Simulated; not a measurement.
**SnO$_{2}$: density, localisation and related maps**

The calculation's input:

```
crystal:
  lattice:
    - [3.1317928154, 0.0, 0.0]
    - [-1.5658964077, 2.7122121375, 0.0]
    - [0.0, 0.0, 10.863562918]
  atoms:
    - { symbol: Sn, position: [0.0, 0.0, 0.5] }
    - { symbol: Sn, position: [0.0, 0.0, 0.0] }
    - { symbol: O, position: [0.6666666667, 0.3333333333, 0.4017901367] }
    - { symbol: O, position: [0.6666666667, 0.3333333333, 0.0982098633] }
    - { symbol: O, position: [0.3333333333, 0.6666666667, 0.5982098633] }
    - { symbol: O, position: [0.3333333333, 0.6666666667, 0.9017901367] }
basis:
  ecutwfc: 520.0
kpoints:
  mp_grid: { grid: [12, 12, 4] }
hamiltonian:
  xc: pbe
  dispersion: d3bj
scf:
  occupations: { method: gaussian, width: 0.05 }
output:
  forces: true
  stress: true
  eigenvalues: true
  write_density: true
  write_potential: true
  elf: true
  volumetric_format: npy
```

Command:

```sh
dft run input.yaml --threads 1 --pin off --max-ram 2048MiB --backend cpu --events-out ev --progress --plain --runs-dir out
```

Below, planes, directions and counts refer to the conventional cell (a = 3.13 Å, b = 3.13 Å, c = 10.86 Å, α = 90.00°, β = 90.00°, γ = 120.00°).

Space group P6₃/mmc; a structure from a database of computed crystals, not necessarily the ambient phase; changed on purpose from its base cell (shift of O3 along [0 0 1], its symmetry partners moved alike: +0.000 A in the relaxed cell; c/a of the conventional cell at fixed volume 3.4688); computed pressure about 4 GPa in this cell.

These are results of an electronic-structure code, DFT PBE+D3(BJ), scalar-relativistic, plane waves, PAW, not measurements.

Core electrons are frozen (PAW), and the valence fields are smoothed inside the atomic spheres.

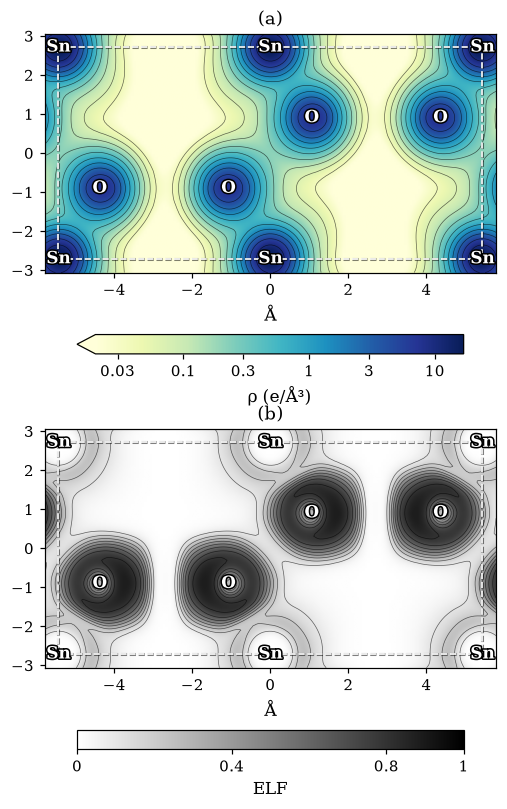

Figure 1. (a) valence pseudo-density; (b) electron localisation function on the (110) plane of the conventional cell.

> Read the bonding off the picture.

- Atoms in the plane: Sn and O.
- Sn–O (2.10 Å): ρ is about 0.63 e/Å³ halfway; the ELF peaks at about 0.80 in the valence shell of O, 0.6 Å from its nucleus, and is about 0.25 at the midpoint (no shared electron pair shows on this line).
- Between the atoms the lowest density in this plane is 0.003 e/Å³.
- The ELF also peaks beside O, away from the bonds: lone-pair regions.

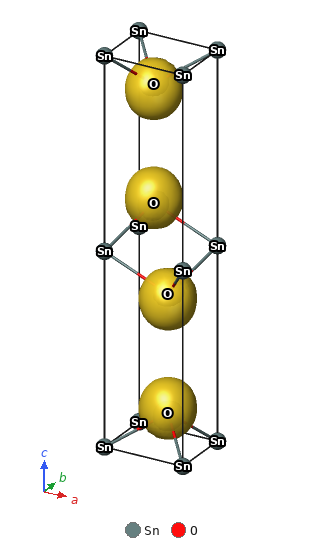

Figure 2. Isosurface of the electron localisation function at 0.75 (yellow), seen slightly off an axis. Core shells and regions of very low density are left out. Sticks mark near contacts.

> Describe the localisation domains.

The ELF exceeds this value in four regions wrapped around O (the valence shell of each), counted in one cell of 6 atoms. Any copies at cell faces, edges or corners count once.

> Metal or insulator at this level of theory?

It is gapped, with a Kohn–Sham gap of 2.6 eV on the k-point mesh (the band edges may lie off the mesh, which would make the gap smaller).

The PBE+D3(BJ) single point behind this (6 atoms in its input) took 4.3 s of wall time on one thread of AMD EPYC 9R45 (Zen 5). The host was shared, and the program was a development build.
